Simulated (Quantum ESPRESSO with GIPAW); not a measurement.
# SrMgF₄: which site gives which ¹⁹F line

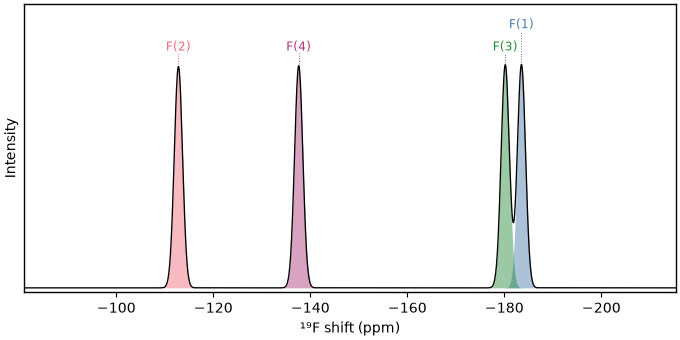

SrMgF₄ in the orthorhombic space group Cmc2₁. GIPAW with PBEsol, as programmed for Quantum ESPRESSO, gave the shielding tensors, after the atoms had been relaxed in the given cell. Shifts (zero: CFCl₃) follow from the shieldings by a line fitted to 14 measured values of other solids, which scatter about it by 7.1 ppm. The spectrum is drawn from the tensors for spinning at 60 kHz in 9.4 T, with lines 2.0 ppm wide; couplings between nuclei are left out.

| site | neighbours | atoms in the computed cell | shift (ppm) |
| --- | --- | --- | --- |
| F(2) | one Mg and three Sr at 2.02 to 2.50 Å | 2 | −112.8 |
| F(4) | one Mg and three Sr at 1.96 to 2.91 Å | 2 | −137.6 |
| F(3) | two Mg and two Sr at 1.95 to 2.74 Å | 2 | −180.2 |
| F(1) | two Mg and one Sr at 1.97 to 2.59 Å | 2 | −183.5 |

The areas stand as 1 : 1 : 1 : 1, as the numbers of atoms on the sites do. F(1) is the most shielded site and therefore stands farthest to the right.

Wall times in the study that this comes from, which may hold more runs than are used here (PBEsol, SrMgF4, 12 atoms, k-mesh 4×4×3, cutoff 65 Ry), all on 4 MPI ranks of Arm Neoverse V2, shared host:

| program | run | wall time |
| --- | --- | --- |
| Quantum ESPRESSO's pw.x | SCF | 75 s |
| Quantum ESPRESSO's gipaw.x | NMR shieldings | 24 min |

Each time is that of one step. Some steps read the files of earlier runs, which need not all be listed here.

[This study's Quantum ESPRESSO runs used a patched development version (8.0dev).]
